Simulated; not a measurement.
```yaml
crystal:
  lattice:
    - [5.20900, 0.00000, 0.00000]
    - [0.00000, 5.20900, 0.00000]
    - [0.00000, 0.00000, 5.20900]
  atoms:
    - { symbol: Mn, position: [0.00000, 0.00000, 0.00000] }
    - { symbol: Mn, position: [0.50000, 0.50000, 0.00000] }
    - { symbol: Mn, position: [0.50000, 0.00000, 0.50000] }
    - { symbol: Mn, position: [0.00000, 0.50000, 0.50000] }
    - { symbol: S, position: [0.50000, 0.00000, 0.00000] }
    - { symbol: S, position: [0.00000, 0.50000, 0.00000] }
    - { symbol: S, position: [0.00000, 0.00000, 0.50000] }
    - { symbol: S, position: [0.50000, 0.50000, 0.50000] }
```

Space group Fm-3m; spin-polarised.

The calculation used an electronic-structure code, the program Kohn-Sham DFT of a periodic cell, revPBE with D3(BJ), DFT+U, built-in PAW.

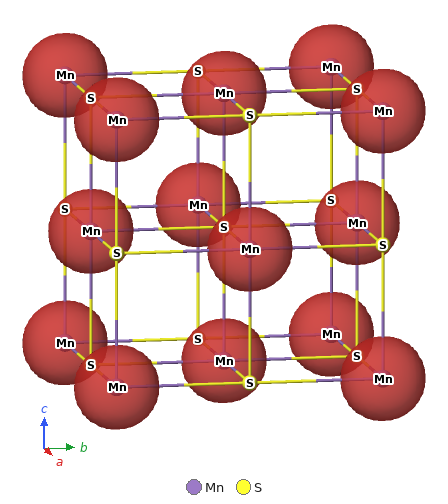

MnS. Isosurface of the spin density (up minus down) at +0.4 e/Å³ (red), seen slightly off an axis. Sticks mark near contacts.

The density is the valence pseudo-density of a PAW calculation; it isn't the true density close to the nuclei.

Question: Which atoms carry the moments, and with what signs?

Answer: The spin density sits on Mn: +4.5 μB (×4) in one cell of 8 atoms, with smaller moments on S (up to +0.11 μB): parallel moments, as they must be, since the calculation's own cell holds one magnetic site. The cell of the calculation (2 atoms) carries 5.0 μB of net spin moment.

Timing: the run behind this (2 atoms in its input) took 9.3 s (wall time) on 2 threads of Arm Neoverse V2, with a peak memory of 0.42 GiB. Launch command: `dft run input.yaml --threads 2 --pin off --max-ram 5120MiB --backend cpu --events-out ev --progress --plain --runs-dir out`. The host was shared, so the time is rough. The program was a development build.
